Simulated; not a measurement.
# Band extrema and thermoelectric coefficients of C (Diamond)

How do electrons and holes move in C (Diamond)? Find the band edges, their curvature and the transport coefficients against doping.

Program: an electronic-structure code. Level of theory: DFT PBE, scalar-relativistic, plane waves, PAW. Results are calculated unless marked as measured.

## 1. The structure

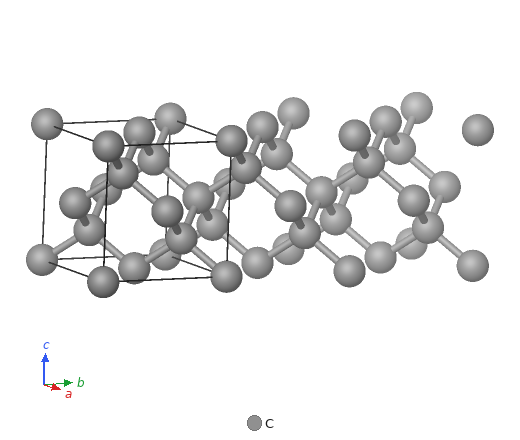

Start, viewed slightly off an axis; carbon grey. 1×3×1 cells are drawn. This picture shows the conventional cell, with its axes. Bonds to atoms that aren't drawn are left out. Some periodic images of atoms are drawn too.

## 2. A first look on a coarse mesh

A cheap first run: it tells metal from semiconductor and sets the mesh and the occupations of what follows.

The input, input.yaml:

```yaml
crystal:
  lattice:
    - [0.0, 1.78337, 1.78337]
    - [1.78337, 0.0, 1.78337]
    - [1.78337, 1.78337, 0.0]
  atoms:
    - { symbol: C, position: [0.5, 0.5, 0.5] }
    - { symbol: C, position: [0.75, 0.75, 0.75] }
kpoints:
  mp_grid: { grid: [8, 8, 8] }
hamiltonian:
  xc: pbe
scf:
  occupations: { method: gaussian, width: 0.05 }
output:
  forces: true
  stress: true
  eigenvalues: true
```

Command:

```bash
dft run input.yaml --threads 8 --pin off --max-ram 16384MiB --backend cpu --events-out ev --progress --plain --runs-dir out
```

Numbers of over 12 decimals in the logs are rounded to 6 here.

The program printed:

```text
Engine: dft, aarch64-unknown-linux-gnu
Pseudopotentials: kind: paw
Pseudopotential: C, paw, valence charge 4, recommended cutoff 420 eV (normal), C.paw
Functional definition: PBE
  parameter kappa = 0.804
  parameter beta = 0.066725
  exchange = pbe_x(kappa = kappa, mu = beta*pi^2/3)
  correlation = pbe_c(beta = beta)
Crystal: 2 atoms, lattice volume = 11.344 Å³
Basis set: ecut = 420 eV, 229 PW (Γ), exchange–correlation on 36×36×36 points (8 copies of the dense FFT grid, shifted against one another)
Bands: 8, of which v1, the nominal top of the filled ones, is band 4 counted from 1 (3 counted from 0)
Symmetry: 48 space group operations
Space group: Fd-3m (ITA 227), of the structure as read, at distance tolerance 2.2e-5 Å
k-points: 29 of 512
Non-local potential: C, projectors of the file, l = 0: 2, l = 1: 2, l = 2: 1
PAW form: soft (Blöchl's): semilocal exchange-correlation on the pseudo side does not see the compensation charge
PAW one-centre angular grid: C, 110 points (default); XC on 64 Gauss nodes
Initial density: superposition of atomic densities (neutral atoms: chi_scale 0, normalization atom), corrected by the library's trained network
Initial wavefunctions: pseudopotential atomic-orbital guess
Functional: x = pbe(κ = 0.804, μ = 0.219515), c = pbe(β = 0.066725)
SCF iter   1: F=—  HF=-501.614437 eV  |F-HF|=—  |Δ(HF+E_count)|=         —  Δρ=1.77e-3  dr2=9.54e-5  ethr=1.77e-3  ⟨swp⟩=4.6  Hψ=1497  notcnv=0
preconditioner: auto → none  [insulator: Δε(μ)=4.149 eV  Ē_g=19.633 eV  σ=0.050 eV  W_gap=1.00  n_scr=0 (ndim 8)  ℏωp=31.2 eV  f_vac=0.000  D(μ)=0.00/eV (n_scr^D=0)  ε∞_Penn≈3.5]
SCF iter   2: F=—  HF=-501.614569 eV  |F-HF|=—  |Δ(HF+E_count)|=   1.32e-4  Δρ=9.07e-4  dr2=2.60e-5  ethr=1.19e-6  ⟨swp⟩=2.1  Hψ=568  notcnv=0
SCF iter   3: F=—  HF=-501.614620 eV  |F-HF|=—  |Δ(HF+E_count)|=   5.14e-5  Δρ=1.37e-4  dr2=1.36e-6  ethr=3.25e-7  ⟨swp⟩=2.2  Hψ=344  notcnv=0
SCF iter   4: F=—  HF=-501.614620 eV  |F-HF|=—  |Δ(HF+E_count)|=   4.58e-7  Δρ=6.25e-5  dr2=2.43e-7  ethr=1.71e-8  ⟨swp⟩=1.2  Hψ=244  notcnv=0
iter 5 did not close the SCF: its close was put off for the readings that it lacked (scf_convergence_deferred on its scf_iter line)
SCF iter   5: F=-501.614620 eV  HF=-501.614620 eV  |F-HF|=4.91e-11  |Δ(HF+E_count)|=   2.13e-8  Δρ=4.41e-6  dr2=9.24e-10  ethr=3.03e-9  ⟨swp⟩=2.3  Hψ=344  notcnv=0
SCF iter   6: F=-501.614620 eV  HF=-501.614620 eV  |F-HF|=8.24e-12  |Δ(HF+E_count)|=  9.42e-11  Δρ=4.91e-7  dr2=8.01e-12  ethr=1.15e-11  ⟨swp⟩=1.3  Hψ=699  notcnv=0
SCF 1 converged in 6 iterations: F = -501.614620 eV  dr2 = 8.01e-12
  greatest PAW one-centre occupation: 0.644 electrons in one spin orbital (limit 2), on the C atom at site 1 (counted from 0), in its partial waves of l = 0
SCF converged after 6 iterations
Free energy (F): -501.614620 eV
Harris-Foulkes:  -501.614620 eV  (|F-HF|=8.24e-12)
Internal energy: -501.614620 eV  (E = F + TS)
E sigma→0 (E₀):  -501.614620 eV
Fermi energy:    15.386637 eV
--- Per-component energies (eV) ---
  E_band       = 34.709820
  E_kinetic    = 184.543377
  E_local      = -122.406231  (includes V_loc(G=0)·N_el)
  E_nonlocal   = 53.314156
  E_hartree    = 26.771084
  E_xc         = -97.431307
  E_vxc        = -120.956983  (∫ρ·V_xc dr)
  E_paw        = -198.444353  (= ΣΔE_a)
  E_vpaw       = -13.326673  (= ΣTr[D̂ρ^β])
  E_aug_tail   = 0.000018  (compensation charges beyond the density's cutoff)
  E_ewald      = -347.961363
  E_smearing   = -0.000000  (= −TS)
  E_closure    = 0.000000  (closes the sum)
  Σ components = -501.614620   (vs F -501.614620, Δ=0.00e0)
--- Forces (eV/Å), atoms counted from 1 ---
  atom   1  C      0.00000000    -0.00000000    -0.00000000
  atom   2  C      0.00000000    -0.00000000    -0.00000000
  max |Σ_I F_I| component: 7.40e-17 eV/Å
--- Stress (GPa, compression-positive) ---
        1.788583       0.000000      -0.000000
       -0.000000       1.788583       0.000000
       -0.000000       0.000000       1.788583
  P = ⅓ Tr σ = 1.7886 GPa (17.886 kbar)
--- Band table (eV; the first three rows and the last of 29) ---
  k-point 0: bands = ["-8.1623", "13.3168", "13.3168", "13.3168", "18.9107", "18.9107", "18.9107", "26.5949"]
  k-point 1: bands = ["-7.7304", "10.9000", "12.6635", "12.6635", "19.7686", "19.7686", "20.1938", "26.9667"]
  k-point 2: bands = ["-6.4476", "6.7233", "11.5668", "11.5668", "21.1105", "21.1105", "21.4552", "27.9172"]
  k-point 28: bands = ["1.3398", "1.3398", "4.9894", "4.9894", "23.9398", "23.9398", "25.6204", "25.6204"]
```

Elapsed: 0.15 s, on 8 threads of Arm Neoverse V2, shared host; peak memory 0.23 GiB.

A gap read on the k-mesh alone can miss the band edges.

This step gave:

| Quantity | Value |
| --- | --- |
| free energy | -501.6146 eV |
| pressure | 1.789 GPa |
| energy per atom | -250.8073 eV |
| volume per atom | 5.672 Å³/atom |
| VBM k | 0, 0, 0 |
| CBM k | 0, 0.375, 0.375 |
| gap on the ground-state mesh | 4.140 eV |
| direct gap on the ground-state mesh | 5.594 eV |

The cell starts compressed (1.8 GPa), and the mesh shows a gap of 4.14 eV.

## 3. The cell as tabulated

The cell keeps its given size, so that the results do not carry the functional's error in volume. Symmetry or small forces leave the ions in place.

input.yaml, the sections that differ from step 2:

```yaml
kpoints:
  mp_grid: { grid: [12, 12, 12] }
scf:
  occupations: { method: gaussian, width: 0.02 }
output:
  forces: true
  stress: true
  eigenvalues: true
  populations: true
  write_density: true
  write_potential: true
  elf: true
  volumetric_format: npy
# crystal, hamiltonian: as in step 2
```

The program printed:

```text
[...]
Crystal: 2 atoms, lattice volume = 11.344 Å³
Basis set: ecut = 420 eV, 229 PW (Γ), exchange–correlation on 36×36×36 points (8 copies of the dense FFT grid, shifted against one another)
Bands: 8, of which v1, the nominal top of the filled ones, is band 4 counted from 1 (3 counted from 0)
Symmetry: 48 space group operations
[...]
k-points: 72 of 1728
[...]
SCF iter   1: F=—  HF=-501.615430 eV  |F-HF|=—  |Δ(HF+E_count)|=         —  Δρ=1.75e-3  dr2=9.13e-5  ethr=1.77e-3  ⟨swp⟩=5.2  Hψ=3782  notcnv=0
[...]
SCF iter   6: F=-501.615583 eV  HF=-501.615583 eV  |F-HF|=7.50e-12  |Δ(HF+E_count)|=  1.93e-12  Δρ=5.27e-7  dr2=9.46e-12  ethr=1.18e-11  ⟨swp⟩=4.0  Hψ=2458  notcnv=0
SCF 1 converged in 6 iterations: F = -501.615583 eV  dr2 = 9.46e-12
[...]
SCF converged after 6 iterations
Free energy (F): -501.615583 eV
[...]
Internal energy: -501.615583 eV  (E = F + TS)
E sigma→0 (E₀):  -501.615583 eV
Fermi energy:    15.396530 eV
[...]
--- Stress (GPa, compression-positive) ---
        1.781815      -0.000000      -0.000000
        0.000000       1.781815      -0.000000
       -0.000000       0.000000       1.781815
  P = ⅓ Tr σ = 1.7818 GPa (17.818 kbar)
--- Band table (eV; the first three rows and the last of 72) ---
[...]
--- Löwdin populations: 2 sites ---
  site symbol       q [e]
     0      C      3.9861
     1      C      3.9861
  spilling = 0.003486 (of n_electrons = 8.000000)
```

The job ended after 0.22 s (8 threads; peak memory 0.25 GiB).

Numbers from this step:

| Item | Value |
| --- | --- |
| free energy | -501.6156 eV |
| pressure | 1.782 GPa |
| energy per atom | -250.8078 eV |
| CBM k | 0, 0.3333, 0.3333 |
| gap on the ground-state mesh | 4.160 eV |

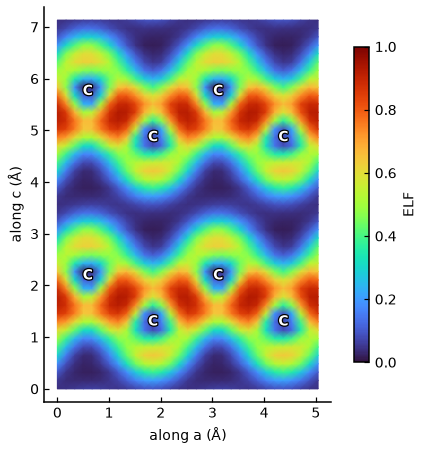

ELF in the ac plane of a cell with a along [110], b along [-110] and c along [001] of the cube at fractional y = 0.000, with atoms of C within 0.2 Å of it. It is the smooth field of the valence electrons, not physical close to the nuclei. The map starts off the cell's origin, so that atoms lie inside it.

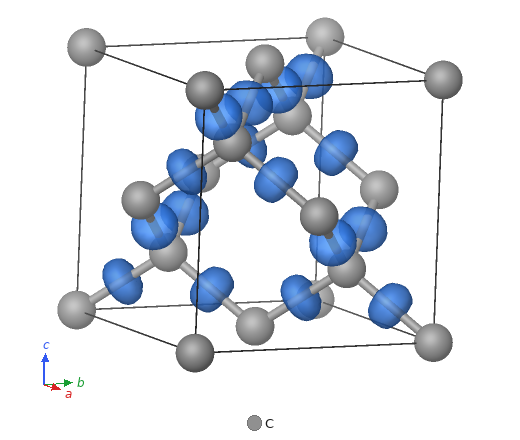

Surface of ELF = 0.85. Bonds to atoms that aren't drawn are left out.

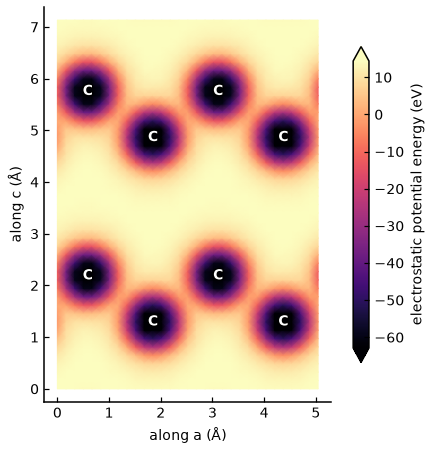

Electrostatic potential energy in the ac plane of a cell with a along [110], b along [-110] and c along [001] of the cube at fractional y = 0.000, with atoms of C within 0.2 Å of it. With pseudopotentials it is smooth inside the atoms' cores, unlike the true potential. The map starts off the cell's origin, so that atoms lie inside it.

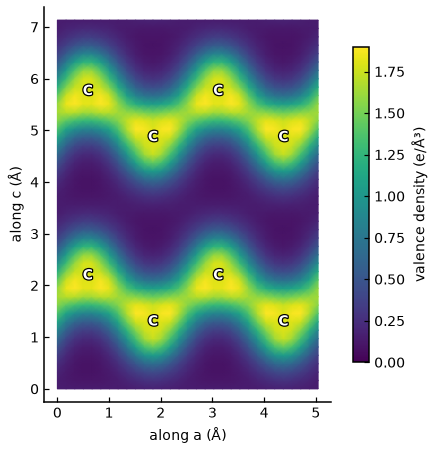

Valence density in the ac plane of a cell with a along [110], b along [-110] and c along [001] of the cube at fractional y = 0.000, with atoms of C within 0.2 Å of it. It is the smooth field of the valence electrons, not physical close to the nuclei. The map starts off the cell's origin, so that atoms lie inside it.

## 4. Bands over the whole zone

Transport needs the bands over the whole zone. They are solved at fixed density on 24×24×24 points, with empty bands.

input.yaml, the sections that differ from step 3:

```yaml
kpoints:
  mp_grid: { grid: [12, 12, 12] }
  band_path:
    path:
      - [[0.0, 0.0, 0.0], [0.5, 0.0, 0.5], [0.625, 0.25, 0.625]]
      - [[0.375, 0.375, 0.75], [0.0, 0.0, 0.0], [0.5, 0.5, 0.5], [0.5, 0.25, 0.75], [0.5, 0.0, 0.5]]
    npoints: 8
scf:
  occupations: { method: gaussian, width: 0.01 }
  n_extra_bands: 8
output:
  eigenvalues: true
  boltztrap: { nscf_kmesh: [24, 24, 24] }
checkpoint:
  read: start.run
  write: ck
  compress: false
  write_wavefunctions: false
  write_every: 100000
# crystal, hamiltonian: as in step 3
```

The program printed:

```text
Warning: checkpoint.read: basis.xc_grid differs: saved 2, current 1 (points along each axis for each point of the dense box; where the key is left out runs that use forces, runs that use the stress, dielectric runs by a finite field, finite-displacement phonons, runs of phonons.displacement_patterns under a GGA or a meta-GGA, phonons by method: dfpt, dielectric runs by the response, runs on support functions, runs on [...]
[...]
Crystal: 2 atoms, lattice volume = 11.344 Å³
Basis set: ecut = 420 eV, 229 PW (Γ)
Bands: 12, of which v1, the nominal top of the filled ones, is band 4 counted from 1 (3 counted from 0)
Symmetry: 48 space group operations
[...]
k-points: 72 of 1728
[...]
iter 1 solved again at ethr=7.71e-8 eV; its pass at ethr=3.10e-3 eV (dr2=6.17e-6 eV) is discarded
SCF iter   1: F=—  HF=-501.615582 eV  |F-HF|=—  |Δ(HF+E_count)|=         —  Δρ=7.38e-7  dr2=1.42e-11  ethr=7.71e-8  ⟨swp⟩=3.0  Hψ=7027  notcnv=0
eigensolver tolerance schedule: the retry pair's looser diagonalisation over-reported the residual by 433395.90 of it (diagonalisation noise at an unbounded share of the residual, at the tolerance the schedule requests for it); recorded, not acted on — ethr = c·dr2/N_el stays at c = 1.0e-1
[...]
SCF iter   6: F=-501.615582 eV  HF=-501.615582 eV  |F-HF|=5.68e-14  |Δ(HF+E_count)|=  5.68e-14  Δρ=4.89e-10  dr2=5.22e-18  ethr=1.00e-12  ⟨swp⟩=1.0  Hψ=2016  notcnv=0
SCF 1 converged in 6 iterations: F = -501.615582 eV  dr2 = 5.22e-18
[...]
NSCF: frozen V_eff on 50 k-points
[...]
SCF converged after 6 iterations
Free energy (F): -501.615582 eV
[...]
Internal energy: -501.615582 eV  (E = F + TS)
E sigma→0 (E₀):  -501.615582 eV
Fermi energy:    15.396557 eV
[...]
--- Band table (eV; the first three rows and the last of 72) ---
  k-point 0: bands = [-8.1626, 13.3165, 13.3165, 13.3165, 18.9104, 18.9104, 18.9104, 26.5945, ... 4 higher]
  k-point 1: bands = [-7.9703, 12.0887, 12.9927, 12.9927, 19.3331, 19.3331, 19.6249, 26.7612, ... 4 higher]
  k-point 2: bands = [-7.3960, 9.5581, 12.2903, 12.2903, 20.2512, 20.2512, 20.7088, 27.2417, ... 4 higher]
  k-point 71: bands = [1.3396, 1.3396, 4.9892, 4.9892, 23.9396, 23.9396, 25.6201, 25.6201, ... 4 higher]
```

The job ended after 0.54 s (8 threads; peak memory 0.24 GiB).

The electronic bands at the labelled points (eV, zero at the Fermi level of the run; v1 is the highest filled band, c1 the lowest empty one):

| point | v3 | v2 | v1 | c1 | c2 | c3 |
| --- | --- | --- | --- | --- | --- | --- |
| Γ | -2.08 | -2.08 | -2.08 | 3.51 | 3.51 | 3.51 |
| X | -14.85 | -8.39 | -8.39 | 2.69 | 2.69 | 14.72 |
| U | -13.82 | -11.40 | -7.45 | 3.60 | 8.66 | 12.28 |
| jump to K | -13.82 | -11.40 | -7.45 | 3.60 | 8.66 | 12.28 |
| Γ | -2.08 | -2.08 | -2.08 | 3.51 | 3.51 | 3.51 |
| L | -15.46 | -4.89 | -4.89 | 6.39 | 6.39 | 6.75 |
| W | -14.06 | -10.41 | -10.41 | 8.54 | 8.54 | 10.22 |
| X | -14.85 | -8.39 | -8.39 | 2.69 | 2.69 | 14.72 |

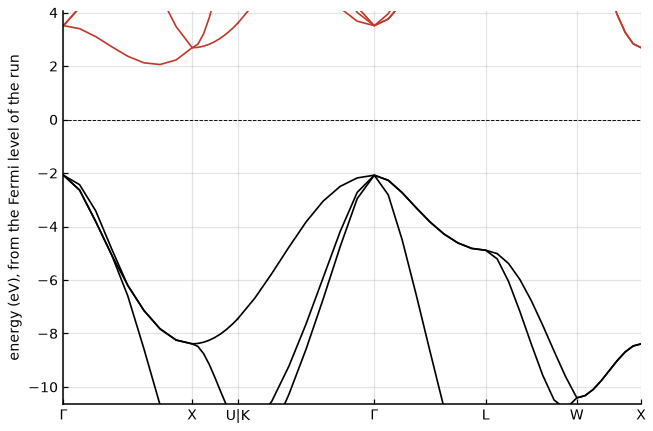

Electronic bands along the path; lines of filled and empty bands in two colours.

On this path the gap is indirect, 4.14 eV, with the valence top at Γ and the conduction bottom between Γ and X. The least direct gap is 5.59 eV.

## 5. Locating the extrema

An extremum need not lie on a mesh point. Small steps around each candidate give slope and curvature, and a Newton step moves towards the true extremum.

input.yaml, the sections that differ from step 4:

```yaml
kpoints:
  mp_grid: { grid: [12, 12, 12] }
output:
  eigenvalues: true
  eigenstates:
    kpoints:
      - [0.0, 0.375, 0.375]
      - [0.0, 0.393042196, 0.393042196]
      - [0.018042196, 0.375, 0.393042196]
      - [0.018042196, 0.393042196, 0.375]
      - [0.012757759, 0.387757759, 0.400515518]
      - [-0.012757759, 0.387757759, 0.375]
      - [0.012757759, 0.400515518, 0.387757759]
      - [-0.012757759, 0.375, 0.387757759]
      - [0.025515518, 0.387757759, 0.387757759]
      - [0.0, 0.362242241, 0.387757759]
      - [0.0, 0.356957804, 0.356957804]
      - [-0.018042196, 0.375, 0.356957804]
      - [-0.018042196, 0.356957804, 0.375]
      - [-0.012757759, 0.362242241, 0.349484482]
      - [0.012757759, 0.362242241, 0.375]
      - [-0.012757759, 0.349484482, 0.362242241]
      - [0.012757759, 0.375, 0.362242241]
      - [-0.025515518, 0.362242241, 0.362242241]
      - [0.0, 0.387757759, 0.362242241]
# crystal, hamiltonian, scf, checkpoint: as in step 4
```

The program printed:

```text
[...]
Crystal: 2 atoms, lattice volume = 11.344 Å³
Basis set: ecut = 420 eV, 229 PW (Γ)
Bands: 12, of which v1, the nominal top of the filled ones, is band 4 counted from 1 (3 counted from 0)
Symmetry: 48 space group operations
[...]
k-points: 72 of 1728
[...]
SCF iter   6: F=-501.615582 eV  HF=-501.615582 eV  |F-HF|=5.68e-14  |Δ(HF+E_count)|=  5.68e-14  Δρ=4.89e-10  dr2=5.22e-18  ethr=1.00e-12  ⟨swp⟩=1.0  Hψ=2016  notcnv=0
SCF 1 converged in 6 iterations: F = -501.615582 eV  dr2 = 5.22e-18
[...]
SCF converged after 6 iterations
Free energy (F): -501.615582 eV
[...]
Internal energy: -501.615582 eV  (E = F + TS)
E sigma→0 (E₀):  -501.615582 eV
Fermi energy:    15.396557 eV
[...]
--- Band table (eV; the first three rows and the last of 72) ---
  k-point 0: bands = [-8.1626, 13.3165, 13.3165, 13.3165, 18.9104, 18.9104, 18.9104, 26.5945, ... 4 higher]
  k-point 1: bands = [-7.9703, 12.0887, 12.9927, 12.9927, 19.3331, 19.3331, 19.6249, 26.7612, ... 4 higher]
  k-point 2: bands = [-7.3960, 9.5581, 12.2903, 12.2903, 20.2512, 20.2512, 20.7088, 27.2417, ... 4 higher]
  k-point 71: bands = [1.3396, 1.3396, 4.9892, 4.9892, 23.9396, 23.9396, 25.6201, 25.6201, ... 4 higher]
```

Run time: 0.26 s. Hardware: 8 threads; peak memory 0.23 GiB.

## 6. Locating the extrema

input.yaml, the sections that differ from step 5:

```yaml
output:
  eigenvalues: true
  eigenstates:
    kpoints:
      - [0.0, 0.36334561, 0.36334561]
      - [0.0, 0.369359675, 0.369359675]
      - [0.006014065, 0.36334561, 0.369359675]
      - [0.006014065, 0.369359675, 0.36334561]
      - [0.004252586, 0.367598196, 0.371850783]
      - [-0.004252586, 0.367598196, 0.36334561]
      - [0.004252586, 0.371850783, 0.367598196]
      - [-0.004252586, 0.36334561, 0.367598196]
      - [0.008505173, 0.367598196, 0.367598196]
      - [0.0, 0.359093024, 0.367598196]
      - [0.0, 0.357331545, 0.357331545]
      - [-0.006014065, 0.36334561, 0.357331545]
      - [-0.006014065, 0.357331545, 0.36334561]
      - [-0.004252586, 0.359093024, 0.354840437]
      - [0.004252586, 0.359093024, 0.36334561]
      - [-0.004252586, 0.354840437, 0.359093024]
      - [0.004252586, 0.36334561, 0.359093024]
      - [-0.008505173, 0.359093024, 0.359093024]
      - [0.0, 0.367598196, 0.359093024]
# crystal, kpoints, hamiltonian, scf, checkpoint: as in step 5
```

The program printed:

```text
[...]
Crystal: 2 atoms, lattice volume = 11.344 Å³
Basis set: ecut = 420 eV, 229 PW (Γ)
Bands: 12, of which v1, the nominal top of the filled ones, is band 4 counted from 1 (3 counted from 0)
Symmetry: 48 space group operations
[...]
k-points: 72 of 1728
[...]
Fermi energy:    15.396557 eV
[...]
--- Band table (eV; the first three rows and the last of 72) ---
  k-point 0: bands = [-8.1626, 13.3165, 13.3165, 13.3165, 18.9104, 18.9104, 18.9104, 26.5945, ... 4 higher]
  k-point 1: bands = [-7.9703, 12.0887, 12.9927, 12.9927, 19.3331, 19.3331, 19.6249, 26.7612, ... 4 higher]
  k-point 2: bands = [-7.3960, 9.5581, 12.2903, 12.2903, 20.2512, 20.2512, 20.7088, 27.2417, ... 4 higher]
  k-point 71: bands = [1.3396, 1.3396, 4.9892, 4.9892, 23.9396, 23.9396, 25.6201, 25.6201, ... 4 higher]
[key lines of the parts left out:]
SCF converged after 6 iterations
Free energy (F): -501.615582 eV
```

The job ended after 0.26 s (8 threads; peak memory 0.23 GiB).

(Part 1 of 2 ends here.)

[Launcher and loader lines and one remark on files are left out of these logs.]

[Logs are printed without paths, hosts, clocks, repeated set-up lines and the standing remarks that a program may print on its own settings, such as how far it seeks lower states.]

[Hosts, paths, dates, database ids (printed as entryN), source tags and the programs' standing remarks are cut or masked in the printed files.]
